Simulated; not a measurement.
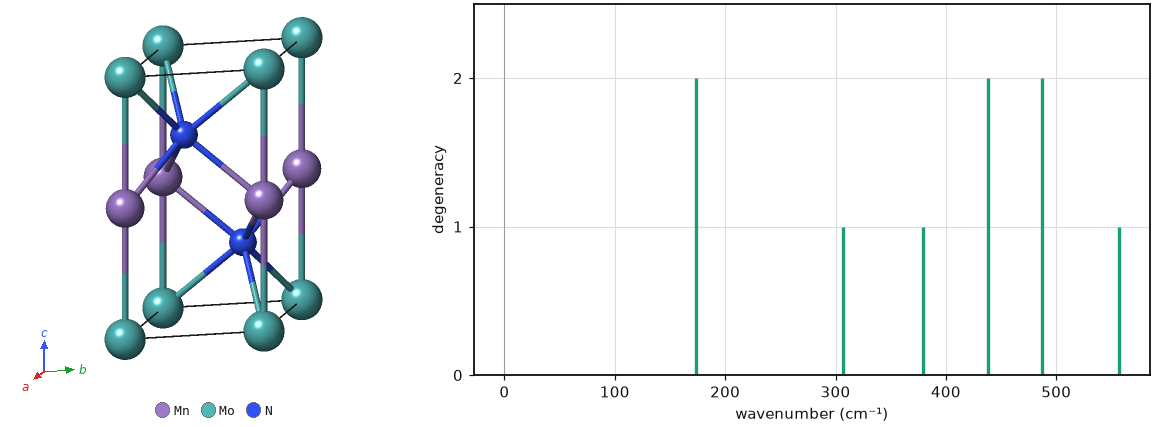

The figure shows the zone-centre optical phonon frequencies (the three acoustic modes are left out) for MnMoN₂, space group P-3m1 (No. 164) (cell built by us, not taken from a database). The conventional cell is drawn beside the plot.

Structure:
```xyz
4
Lattice="2.8361 0.0000 0.0000 -1.4180 2.4561 0.0000 0.0000 0.0000 5.3139" Properties=species:S:1:pos:R:3 pbc="T T T"
Mn    0.0000    0.0000    2.6570
Mo    0.0000    0.0000    0.0000
N     0.0000    1.6374    1.4337
N     1.4180    0.8187    3.8802
```

Computed with an electronic-structure code: harmonic phonon frequencies at the zone centre with atoms at rest in the given cell, without the long-range term of polar modes, the three translations left out, imaginary frequencies are negative; plane waves with PAW datasets, Γ-centred k mesh. Level: PBE, collinear spin. The state reached is ferromagnetic.

```
       setting            value
   wave cutoff           420 eV
        k mesh         18×18×10
   occupations         Gaussian
smearing width           0.2 eV
      pressure            0 GPa
 phonon method  linear response
```

> Are there unstable modes?

No frequency is imaginary, so the structure is stable to these displacements (zone-boundary modes weren't tested here).

> Where does the highest mode lie?

The highest mode lies at 557.0 cm⁻¹.

> List the optical modes with their degeneracies.

173.8 (×2), 306.5, 378.9, 438.2 (×2), 487.2 (×2), 557.0 cm⁻¹.

Keep in mind: another magnetic order may lie lower; metal sensitive to the k mesh.

The PBE phonon run behind this took 20 min of wall time on one thread of AMD EPYC 9R45 (Zen 5), with a peak memory of 1.9 GiB. The command was `dft run input.yaml --threads 1 --pin off --max-ram 2560MiB --backend cpu --events-out ev --progress --plain --runs-dir out`. The host was shared with other jobs. The program was a development build.
